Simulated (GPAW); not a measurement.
# NbP: electron bands

NbP in the tetragonal space group I4₁md, a = 3.350 Å and c = 11.480 Å. The plot shows bands calculated in GPAW with the PBE functional (10 × 10 × 10 k-points). Dots are the computed points. Zero is the Fermi level.

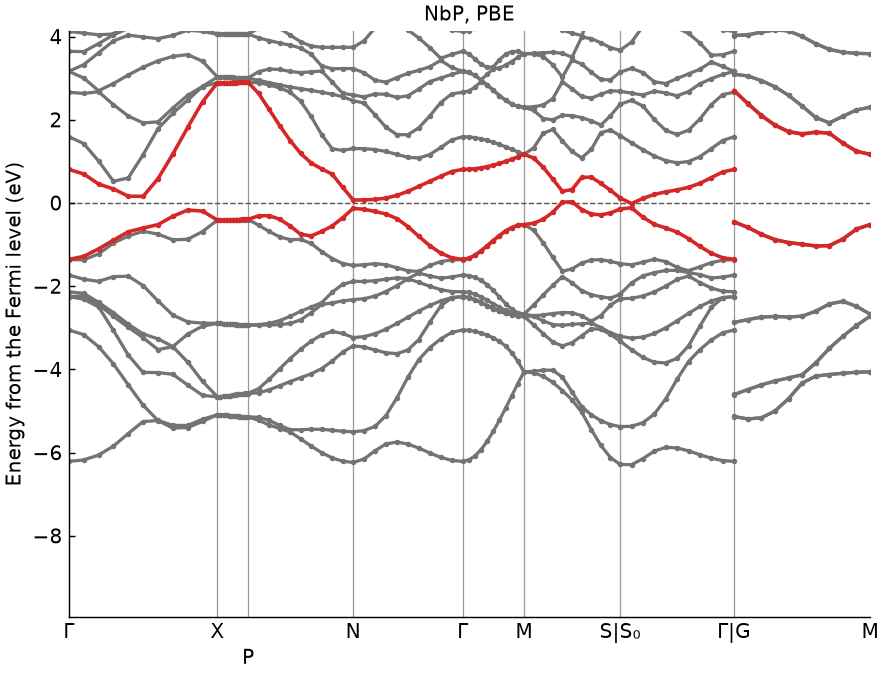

There is no gap: two bands pass through the Fermi level on the path. The bands overlap by only 0.04 eV, and PBE tends to make gaps too small, so the real material may have a small gap. The lowest of them runs from −1.36 eV at Γ to 0.03 eV between M and S (about 50 % of the way from M). Another, higher up, runs from −0.01 eV between S₀ and Γ (about 10 % of the way from S₀) to 2.90 eV at P.

Measured cost: 5.2 min on 4 MPI ranks of Arm Neoverse V2, shared host (GPAW, SCF and bands, PBE, LCAO, NbP, 4 atoms, k-mesh 10×10×10, dense mesh 16×16×16).
